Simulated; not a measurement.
## Fe3Co: single-point calculation

The run: single-point calculation of Fe3Co (P4/mmm, 4 atoms in the cell). Method and program: DFT PBEsol, scalar-relativistic, plane waves, PAW, spin-polarised.

The structure derives from a Materials Project entry. It belongs to a series of runs on one base structure; here: small parallel starting moments. Figures and captions count atoms from 1; the log counts them from 0 in places.

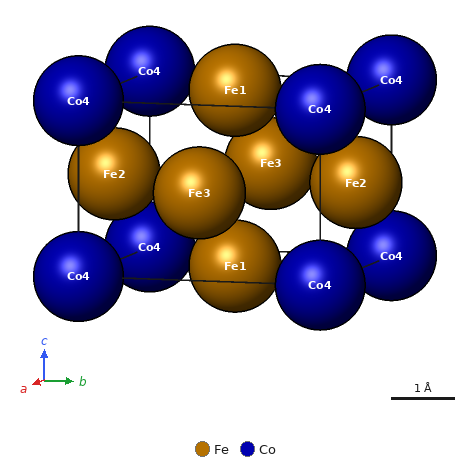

*The input geometry (spheres-only view of the cell of the calculation, seen slightly off an axis; atoms are numbered from 1 in the order of the input). An atom can appear more than once, as a periodic image.*

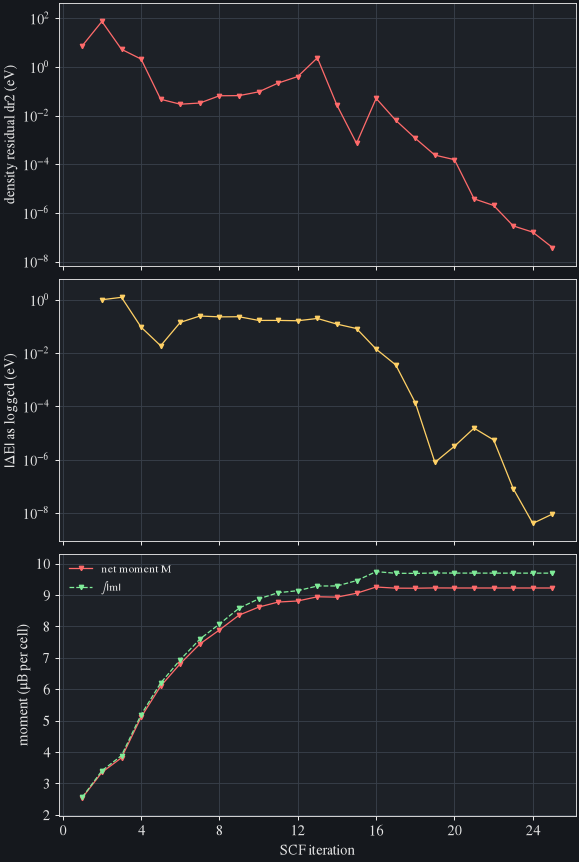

*Convergence of the self-consistent field: density residual dr2, size of the energy change and magnetic moment against the SCF iteration.*

The residual falls unevenly and jumps up by a factor of two or more 4 times on the way down. The net moment goes from 2.5 to 9.2 μB per cell.

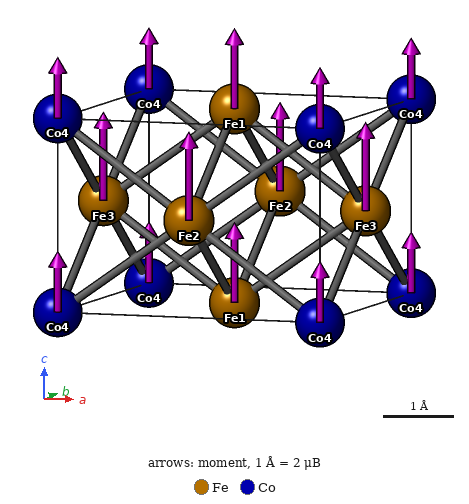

*Magnetic moments of the sites as pink arrows (ball-and-stick view of the cell of the calculation, seen slightly off an axis; atoms are numbered from 1 in the order of the input); small moments hardly show. The run is collinear, so the axis drawn is arbitrary.*

Site moments: Fe2, Fe3 (2.61 μB); Fe1 (2.37 μB); Co4 (1.81 μB). They are counted near the atoms and needn't add up to the moment of the cell.

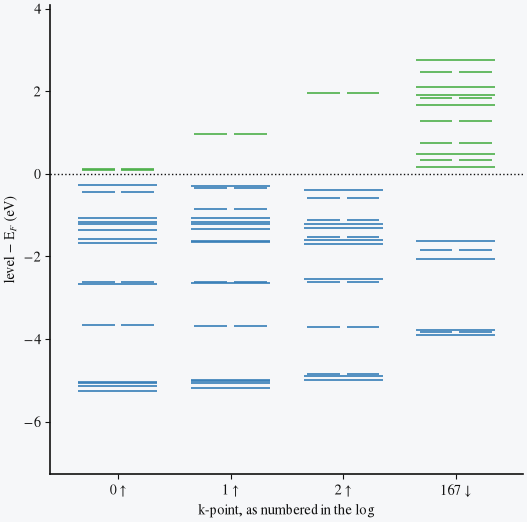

*Kohn–Sham levels near the Fermi level (dotted) at the few k-points that the log prints; levels within 0.02 eV of each other stand side by side.*

The system is metallic on the full mesh.

The input and output of the run follow.

## Input file
```yaml
crystal:
  lattice:
    - [4.023579445, 0.0, 0.0]
    - [0.0, 4.023579445, 0.0]
    - [0.0, 0.0, 2.82770517]
  atoms:
    - { symbol: Fe, position: [0.5, 0.5, 0.0], spin: 0.5 }
    - { symbol: Fe, position: [0.5, 0.0, 0.5], spin: 0.5 }
    - { symbol: Fe, position: [0.0, 0.5, 0.5], spin: 0.5 }
    - { symbol: Co, position: [0.0, 0.0, 0.0], spin: 0.5 }
basis:
  ecutwfc: 420
kpoints:
  mp_grid: { grid: [10, 10, 14] }
hamiltonian:
  xc: pbesol
scf:
  occupations: { method: gaussian, width: 0.1 }
  lower_state_search: "off"
output:
  forces: true
  stress: true
  eigenvalues: true
  populations: true
magnetization:
  spin_polarized: true
```

Run as:
```bash
dft run input.yaml --threads 1 --pin off --max-ram 2560MiB --backend cpu --events-out ev --progress --plain --runs-dir out
```

## Log
```
Engine: dft, x86_64-unknown-linux-gnu
Pseudopotentials: kind: paw
Pseudopotential: Fe, paw, valence charge 16, recommended cutoff 420 eV (normal), Fe.paw
Pseudopotential: Co, paw, valence charge 17, recommended cutoff 420 eV (normal), Co.paw
Functional definition: PBEsol
  exchange = pbesol_x
  correlation = pbesol_c
Crystal: 4 atoms, lattice volume = 45.778 Å³
Basis set: ecut = 420 eV, 913 PW (Γ), exchange–correlation on 54×54×40 points (8 copies of the dense FFT grid, shifted against one another)
Bands: 41, of which v1, the nominal top of the filled ones, is band 33 counted from 1 (32 counted from 0)
Symmetry: 16 space group operations
Space group: P4/mmm (ITA 123), of the structure as read, at distance tolerance 3.6e-5 Å
Magnetic group: BNS 123.339 (UNI 999), of the structure as read, at distance tolerance 3.6e-5 Å
k-points: 168 of 1400
Non-local potential: Fe, projectors of the file, l = 0: 3, l = 1: 2, l = 2: 3, l = 3: 1
Non-local potential: Co, projectors of the file, l = 0: 3, l = 1: 2, l = 2: 3, l = 3: 1
PAW form: soft (Blöchl's): semilocal exchange-correlation on the pseudo side does not see the compensation charge
PAW frozen core: Fe, regenerated for the run's functional, and the local potential with it (the file was generated under x = pbe(κ = 0.804, μ = 0.2195149727645171), c = pbe(β = 0.06672455060314922))
PAW frozen core: Co, regenerated for the run's functional, and the local potential with it (the file was generated under x = pbe(κ = 0.804, μ = 0.2195149727645171), c = pbe(β = 0.06672455060314922))
PAW one-centre angular grid: Fe, 590 points (default); XC on 64 Gauss nodes
PAW one-centre angular grid: Co, 590 points (default); XC on 64 Gauss nodes
Initial density: superposition of atomic densities (chi_scale 0.1, normalization cell)
Starting moments: Σ|m| = 2 μB on 4 of 4 sites
Initial wavefunctions: pseudopotential atomic-orbital guess
Functional: x = pbesol(κ = 0.804, μ = 0.12345679012345678), c = pbesol(β = 0.046)
SCF iter   1: F=—  HF=-18438.346741 eV  |F-HF|=—  |Δ(HF+E_count)|=         —  Δρ=9.59e-2 (↑5.09e-2 ↓9.59e-2)  dr2=7.51e0  dr2_m=3.67e-1  M=2.546 μB ∫|m|=2.561 μB  β_m=1.00  ethr=3.10e-3  ⟨swp⟩=4.3  Hψ=40927  notcnv=0
preconditioner: auto → Kerker (q_TF=auto, 2.892 Å⁻¹)  [metal: Δε(μ)=0.001 eV  Ē_g=4.778 eV  σ=0.100 eV  W_gap=0.01  n_scr=18 (ndim 8)  ℏωp=31.5 eV  f_vac=0.000  D(μ)=11.91/eV (n_scr^D=258)]
spin=Collinear: Kerker preconditioning applied to the charge; magnetization (m = ρ↑ − ρ↓) channel mixes plain (no charge-response kernel on spin).
SCF iter   2: F=—  HF=-18439.367676 eV  |F-HF|=—  |Δ(HF+E_count)|=    1.02e0  Δρ=2.27e-1 (↑1.94e-1 ↓2.27e-1)  dr2=7.47e1  dr2_m=5.66e-1  M=3.354 μB ∫|m|=3.403 μB  β_m=0.30  ethr=3.10e-3  ⟨swp⟩=2.6  Hψ=24339  notcnv=0  defer=361
SCF iter   3: F=—  HF=-18438.108126 eV  |F-HF|=—  |Δ(HF+E_count)|=    1.26e0  Δρ=8.19e-2 (↑5.06e-2 ↓8.19e-2)  dr2=5.35e0  dr2_m=6.31e-1  M=3.817 μB ∫|m|=3.886 μB  β_m=1.00  ethr=3.10e-3  ⟨swp⟩=2.6  Hψ=21572  notcnv=0  defer=361
SCF iter   4: F=—  HF=-18438.012621 eV  |F-HF|=—  |Δ(HF+E_count)|=   9.55e-2  Δρ=6.00e-2 (↑5.27e-2 ↓6.00e-2)  dr2=2.12e0  dr2_m=8.33e-1  M=5.111 μB ∫|m|=5.187 μB  β_m=1.00  ethr=3.10e-3  ⟨swp⟩=2.0  Hψ=17370  notcnv=0  defer=360
SCF iter   5: F=—  HF=-18438.031717 eV  |F-HF|=—  |Δ(HF+E_count)|=   1.91e-2  Δρ=3.76e-2 (↑3.44e-2 ↓3.76e-2)  dr2=4.72e-2  dr2_m=5.28e-1  M=6.098 μB ∫|m|=6.197 μB  β_m=1.00  ethr=3.10e-3  ⟨swp⟩=2.0  Hψ=16544  notcnv=0  defer=375
SCF iter   6: F=—  HF=-18438.176149 eV  |F-HF|=—  |Δ(HF+E_count)|=   1.44e-1  Δρ=2.78e-2 (↑2.78e-2 ↓2.42e-2)  dr2=2.96e-2  dr2_m=2.74e-1  M=6.813 μB ∫|m|=6.938 μB  β_m=1.00  ethr=7.26e-5  ⟨swp⟩=2.1  Hψ=27395  notcnv=0  defer=359
SCF iter   7: F=—  HF=-18438.425904 eV  |F-HF|=—  |Δ(HF+E_count)|=   2.50e-1  Δρ=2.53e-2 (↑2.53e-2 ↓2.24e-2)  dr2=3.31e-2  dr2_m=2.28e-1  M=7.439 μB ∫|m|=7.594 μB  β_m=1.00  ethr=4.55e-5  ⟨swp⟩=2.1  Hψ=20962  notcnv=0  defer=326
SCF iter   8: F=—  HF=-18438.657406 eV  |F-HF|=—  |Δ(HF+E_count)|=   2.32e-1  Δρ=2.23e-2 (↑1.26e-2 ↓2.23e-2)  dr2=6.58e-2  dr2_m=1.12e-1  M=7.885 μB ∫|m|=8.074 μB  β_m=1.00  ethr=4.55e-5  ⟨swp⟩=2.0  Hψ=27354  notcnv=0  defer=326
SCF iter   9: F=—  HF=-18438.892454 eV  |F-HF|=—  |Δ(HF+E_count)|=   2.35e-1  Δρ=1.97e-2 (↑1.97e-2 ↓1.87e-2)  dr2=6.66e-2  dr2_m=1.40e-1  M=8.357 μB ∫|m|=8.578 μB  β_m=1.00  ethr=4.55e-5  ⟨swp⟩=2.0  Hψ=26111  notcnv=0  defer=365
SCF iter  10: F=—  HF=-18439.063154 eV  |F-HF|=—  |Δ(HF+E_count)|=   1.71e-1  Δρ=1.41e-2 (↑1.41e-2 ↓1.19e-2)  dr2=9.52e-2  dr2_m=5.05e-2  M=8.612 μB ∫|m|=8.874 μB  β_m=1.00  ethr=4.55e-5  ⟨swp⟩=1.8  Hψ=18413  notcnv=0  defer=352
SCF iter  11: F=—  HF=-18439.233697 eV  |F-HF|=—  |Δ(HF+E_count)|=   1.71e-1  Δρ=1.38e-2 (↑1.38e-2 ↓1.27e-2)  dr2=2.19e-1  dr2_m=2.65e-2  M=8.774 μB ∫|m|=9.072 μB  β_m=0.30  ethr=4.55e-5  ⟨swp⟩=2.0  Hψ=18081  notcnv=0  defer=352
Mixer restart at iter 11: flushing history
spin-set hold released at iteration 11 (site moments contracting): the magnetisation degrees of freedom join the quasi-Newton model from the next iteration; the mixer history was flushed
SCF iter  12: F=—  HF=-18439.399444 eV  |F-HF|=—  |Δ(HF+E_count)|=   1.66e-1  Δρ=2.26e-2 (↑1.34e-2 ↓2.26e-2)  dr2=4.07e-1  dr2_m=4.22e-2  M=8.808 μB ∫|m|=9.135 μB  β_m=0.41  ethr=4.55e-5  ⟨swp⟩=2.0  Hψ=26189  notcnv=0  defer=359
SCF iter  13: F=—  HF=-18439.601023 eV  |F-HF|=—  |Δ(HF+E_count)|=   2.02e-1  Δρ=5.16e-2 (↑2.41e-2 ↓5.16e-2)  dr2=2.39e0  dr2_m=1.42e-1  M=8.942 μB ∫|m|=9.285 μB  β_m=0.10  ethr=4.55e-5  ⟨swp⟩=2.3  Hψ=28644  notcnv=0  defer=394  recentre
SCF iter  14: F=—  HF=-18439.477041 eV  |F-HF|=—  |Δ(HF+E_count)|=   1.24e-1  Δρ=1.09e-2 (↑1.09e-2 ↓9.97e-3)  dr2=2.68e-2  dr2_m=3.81e-2  M=8.930 μB ∫|m|=9.286 μB  β_m=0.12  ethr=4.55e-5  ⟨swp⟩=2.1  Hψ=26721  notcnv=0  defer=433
SCF iter  15: F=—  HF=-18439.561530 eV  |F-HF|=—  |Δ(HF+E_count)|=   8.45e-2  Δρ=1.01e-2 (↑9.41e-3 ↓1.01e-2)  dr2=7.26e-4  dr2_m=3.98e-2  M=9.054 μB ∫|m|=9.456 μB  β_m=0.34  ethr=4.12e-5  ⟨swp⟩=2.1  Hψ=24516  notcnv=0  defer=442
SCF iter  16: F=—  HF=-18439.575846 eV  |F-HF|=—  |Δ(HF+E_count)|=   1.43e-2  Δρ=8.14e-3 (↑2.27e-3 ↓8.14e-3)  dr2=5.13e-2  dr2_m=3.97e-3  M=9.252 μB ∫|m|=9.742 μB  β_m=0.41  ethr=1.12e-6  ⟨swp⟩=2.9  Hψ=30562  notcnv=0  defer=450
SCF iter  17: F=—  HF=-18439.579493 eV  |F-HF|=—  |Δ(HF+E_count)|=   3.65e-3  Δρ=3.27e-3 (↑4.09e-4 ↓3.27e-3)  dr2=6.47e-3  dr2_m=9.88e-4  M=9.216 μB ∫|m|=9.690 μB  β_m=0.52  ethr=1.12e-6  ⟨swp⟩=2.0  Hψ=25627  notcnv=0  defer=449
SCF iter  18: F=—  HF=-18439.579631 eV  |F-HF|=—  |Δ(HF+E_count)|=   1.38e-4  Δρ=1.59e-3 (↑3.33e-4 ↓1.59e-3)  dr2=1.17e-3  dr2_m=3.25e-4  M=9.214 μB ∫|m|=9.686 μB  β_m=0.76  ethr=1.12e-6  ⟨swp⟩=2.0  Hψ=17522  notcnv=0  defer=449
SCF iter  19: F=—  HF=-18439.579631 eV  |F-HF|=—  |Δ(HF+E_count)|=   7.97e-7  Δρ=4.85e-4 (↑3.92e-4 ↓4.85e-4)  dr2=2.38e-4  dr2_m=1.66e-5  M=9.223 μB ∫|m|=9.698 μB  β_m=0.87  ethr=1.12e-6  ⟨swp⟩=2.1  Hψ=17253  notcnv=0  defer=449
SCF iter  20: F=—  HF=-18439.579635 eV  |F-HF|=—  |Δ(HF+E_count)|=   3.22e-6  Δρ=4.75e-4 (↑1.96e-4 ↓4.75e-4)  dr2=1.55e-4  dr2_m=1.30e-5  M=9.221 μB ∫|m|=9.695 μB  β_m=0.93  ethr=3.65e-7  ⟨swp⟩=1.0  Hψ=13400  notcnv=0  defer=449
SCF iter  21: F=—  HF=-18439.579619 eV  |F-HF|=—  |Δ(HF+E_count)|=   1.54e-5  Δρ=6.91e-5 (↑4.98e-5 ↓6.91e-5)  dr2=3.80e-6  dr2_m=4.34e-7  M=9.221 μB ∫|m|=9.695 μB  β_m=0.96  ethr=2.38e-7  ⟨swp⟩=1.0  Hψ=13305  notcnv=0  defer=449
SCF iter  22: F=—  HF=-18439.579625 eV  |F-HF|=—  |Δ(HF+E_count)|=   5.54e-6  Δρ=5.45e-5 (↑2.19e-5 ↓5.45e-5)  dr2=2.03e-6  dr2_m=1.66e-7  M=9.221 μB ∫|m|=9.694 μB  β_m=0.98  ethr=5.85e-9  ⟨swp⟩=2.0  Hψ=16200  notcnv=0  defer=449
SCF iter  23: F=—  HF=-18439.579625 eV  |F-HF|=—  |Δ(HF+E_count)|=   8.19e-8  Δρ=1.76e-5 (↑8.54e-6 ↓1.76e-5)  dr2=2.93e-7  dr2_m=1.50e-8  M=9.221 μB ∫|m|=9.694 μB  β_m=0.99  ethr=3.13e-9  ⟨swp⟩=1.0  Hψ=13304  notcnv=0  defer=449
SCF iter  24: F=—  HF=-18439.579625 eV  |F-HF|=—  |Δ(HF+E_count)|=   4.08e-9  Δρ=1.15e-5 (↑8.25e-6 ↓1.15e-5)  dr2=1.62e-7  dr2_m=4.19e-9  M=9.221 μB ∫|m|=9.694 μB  β_m=0.71  ethr=4.51e-10  ⟨swp⟩=1.9  Hψ=14951  notcnv=0  defer=449
SCF iter  25: F=-18439.579625 eV  HF=-18439.579625 eV  |F-HF|=3.58e-8  |Δ(HF+E_count)|=   9.12e-9  Δρ=5.92e-6 (↑3.30e-6 ↓5.92e-6)  dr2=3.79e-8  dr2_m=9.45e-10  M=9.221 μB ∫|m|=9.694 μB  ethr=1.54e-10  ⟨swp⟩=5.8  Hψ=40642  notcnv=0
SCF 1 converged in 25 iterations: F = -18439.579625 eV  dr2 = 3.79e-8
  greatest PAW one-centre occupation: 1.002 electrons in one spin orbital (limit 2), on the Fe atom at site 2 (counted from 0), in its partial waves of l = 1
SCF converged after 25 iterations
Magnetization: 9.2209 μB (37.1104 up, 27.8896 down)
Absolute magnetization: 9.6953 μB (∫|ρ↑−ρ↓|, with the PAW one-centre terms)
Spin contamination: 0.1564 ħ² per cell (⟨S²⟩ above its minimum at these occupations)
Per-site moments (μB) at R_I (Å): [(2.366811244983126, 1.014303615357774), (2.609871643407727, 1.014303615357774), (2.6098716434077267, 1.014303615357774), (1.8090103093873262, 1.014303615357774)]
Free energy (F): -18439.579625 eV
Harris-Foulkes:  -18439.579625 eV  (|F-HF|=3.58e-8)
Internal energy: -18439.567681 eV  (E = F + TS)
E sigma→0 (E₀):  -18439.573653 eV
Entropy (-TS):   -0.011944 eV (-2.986 meV/atom)
Fermi energy:    18.170081 eV
--- Per-component energies (eV) ---
  E_band       = -907.803665
  E_kinetic    = 1502.024344
  E_local      = -9136.466227  (includes V_loc(G=0)·N_el)
  E_nonlocal   = 1118.095492
  E_hartree    = 3823.282836
  E_xc         = -507.962443
  E_vxc        = -657.268178  (∫ρ·V_xc dr)
  E_paw        = -5488.720804  (= ΣΔE_a)
  E_vpaw       = -1380.757662  (= ΣTr[D̂ρ^β])
  E_aug_tail   = 0.002332  (compensation charges beyond the density's cutoff)
  E_ewald      = -9750.549235
  E_core_change = 0.726024  (= ΣΔE_core)
  E_smearing   = -0.011944  (= −TS)
  E_closure    = -0.000000  (closes the sum)
  Σ components = -18439.579625   (vs F -18439.579625, Δ=0.00e0)
--- Forces (eV/Å), atoms counted from 1 ---
  atom   1  Fe     0.00000000    -0.00000000     0.00000000
  atom   2  Fe     0.00000000     0.00000000     0.00000000
  atom   3  Fe     0.00000000    -0.00000000     0.00000000
  atom   4  Co     0.00000000     0.00000000     0.00000000
  max |Σ_I F_I| component: 1.40e-28 eV/Å
--- Stress (GPa, compression-positive) ---
       -7.838760       0.000000       0.000000
        0.000000      -7.838760       0.000000
        0.000000       0.000000      -7.812009
  P = ⅓ Tr σ = -7.8298 GPa (-78.298 kbar)
--- Band table (eV; the first three rows and the last of 336) ---
  k-point 0 ↑: bands = ["-77.7567", "-69.9567", "-69.9413", "-69.5333", "-41.1469", "-41.1392", "-41.1392", "-36.2057", "-36.2057", "-36.1106", "-36.1106", "-36.1076", "-36.0756", "-35.6516", "-35.6516", "-35.6450", "9.3564", "12.9193", "13.0300", "13.1065", "13.1363", "14.5036", "14.5036", "15.4991", "15.5534", "15.5534", "16.5050", "16.5785", "16.8103", "16.9512", "16.9898", "17.1042", "17.7390", "17.7390", "17.8926", "18.2489", "18.2489", "18.2816", "18.2816", "24.8371", "24.9460"]
  k-point 1 ↑: bands = ["-77.7565", "-69.9562", "-69.9410", "-69.5333", "-41.1489", "-41.1389", "-41.1389", "-36.2049", "-36.2049", "-36.1099", "-36.1079", "-36.1079", "-36.0788", "-35.6547", "-35.6547", "-35.6495", "9.4625", "12.9866", "13.1030", "13.1507", "13.1842", "14.4928", "14.4928", "15.5276", "15.5510", "15.5510", "16.5184", "16.5511", "16.8210", "16.9530", "17.0068", "17.0878", "17.3169", "17.3169", "17.8360", "17.8360", "17.8620", "19.1242", "19.1242", "24.8528", "24.9611"]
  k-point 2 ↑: bands = ["-77.7560", "-69.9547", "-69.9403", "-69.5333", "-41.1545", "-41.1379", "-41.1379", "-36.2025", "-36.2025", "-36.1162", "-36.1001", "-36.1001", "-36.0878", "-35.6635", "-35.6635", "-35.6620", "9.7764", "13.1743", "13.2815", "13.3121", "13.3228", "14.4645", "14.4645", "15.5470", "15.5470", "15.6117", "16.4590", "16.5563", "16.6404", "16.6404", "16.8510", "16.9582", "17.0499", "17.0561", "17.5720", "17.5720", "17.7717", "20.1131", "20.1131", "24.9061", "25.0130"]
  k-point 167 ↓: bands = ["-75.5374", "-66.8951", "-66.8951", "-66.7694", "-39.0294", "-38.9783", "-38.9783", "-33.3499", "-33.2818", "-33.2818", "-33.1757", "-33.1059", "-33.0958", "-32.9221", "-32.9221", "-32.8809", "14.2701", "14.3389", "14.3389", "14.3962", "16.1175", "16.3328", "16.3328", "16.5344", "18.3244", "18.4909", "18.4909", "18.6567", "18.9040", "18.9235", "19.4519", "19.4519", "19.8376", "20.0044", "20.0044", "20.0655", "20.2748", "20.6247", "20.6247", "20.9136", "26.1822"]
--- Löwdin populations: 4 sites ---
  site symbol       q [e]    m [muB]
     0     Fe     15.8247     2.4202
     1     Fe     15.7554     2.6577
     2     Fe     15.7554     2.6577
     3     Co     16.7317     1.7792
  spilling = 0.014349 (of n_electrons = 65.000000)
```

## File populations.tsv
```
# site	symbol	l	j	q_up	q_dn
# orbitals = lowdin
# n_electrons = 65.000000
# spilling = 0.014349
0	Fe	0_3S	-	0.993024	0.993259
0	Fe	0_4S	-	0.450065	0.483531
0	Fe	1_3P	-	2.998386	2.997688
0	Fe	2_3D	-	4.680986	2.227805
1	Fe	0_3S	-	0.993242	0.993665
1	Fe	0_4S	-	0.451430	0.488274
1	Fe	1_3P	-	2.998509	2.998157
1	Fe	2_3D	-	4.763410	2.068755
2	Fe	0_3S	-	0.993242	0.993665
2	Fe	0_4S	-	0.451430	0.488274
2	Fe	1_3P	-	2.998509	2.998157
2	Fe	2_3D	-	4.763410	2.068755
3	Co	0_3S	-	0.993580	0.993701
3	Co	0_4S	-	0.446568	0.495733
3	Co	1_3P	-	2.998774	2.998263
3	Co	2_3D	-	4.816499	2.988568
```

## Key numbers

| quantity | value |
| --- | --- |
| outcome | converged |
| space group (tolerance 0.01 Å) | P4/mmm (123) |
| electrons treated | 65 |
| free energy | −18439.5796 eV |
| Fermi energy | 18.170 eV |
| gap on the k-point mesh | none (metallic) |
| net moment of the cell | 9.22 μB |
| integrated absolute moment | 9.70 μB |
| pressure | −7.83 GPa |
| largest force (length of the vector) | under 0.001 eV/Å |
| hardware | 1 thread of AMD EPYC (Zen 5), 32 GiB of memory available, shared host |
| wall time | 31 s |
| peak memory | 0.71 GiB |

## Remarks

The cell is under a tension of 7.8 GPa at this level, so it is not at its equilibrium volume.
